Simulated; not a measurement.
# La₃NbO₇: crystal structure

La₃NbO₇ in the orthorhombic space group Cmcm, with a = 11.199 Å, b = 7.631 Å and c = 7.831 Å. Cell and atoms were relaxed with PBE.

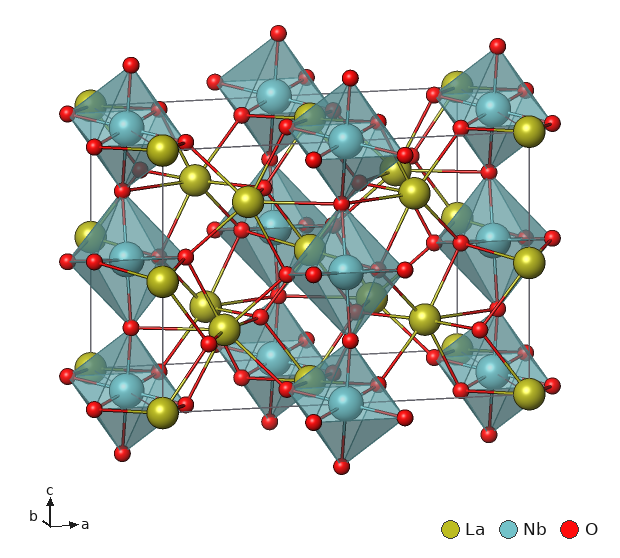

The Nb atoms sit inside the shaded polyhedra. Thin lines mark the conventional cell. Atoms beyond the cell are drawn where they complete the neighbours of those inside.

Of the 12 La atoms in the cell, 8 have seven O neighbours, six at 2.34–2.53 Å and one at 2.76 Å. The other 4 have eight O neighbours, four at 2.45 Å and four at 2.78 Å, at the corners of a distorted cube. Each Nb has six O neighbours, 2.00–2.01 Å away, at the corners of an octahedron. The NbO₆ octahedra share corners with one another. The bonds link all atoms into one three-dimensional net.

With 4 formula units in a cell of 669.2 Å³ the density is 6.17 g/cm³. The structure is taken as given: this run doesn't tell whether it is the form that the compound takes at room conditions.

Run time: 40 s on 4 threads of AMD EPYC 9R45 (Zen 5), shared host (cell relaxation, PBE, La3NbO7, 22 atoms, k-mesh 5×5×4, cutoff 420 eV).
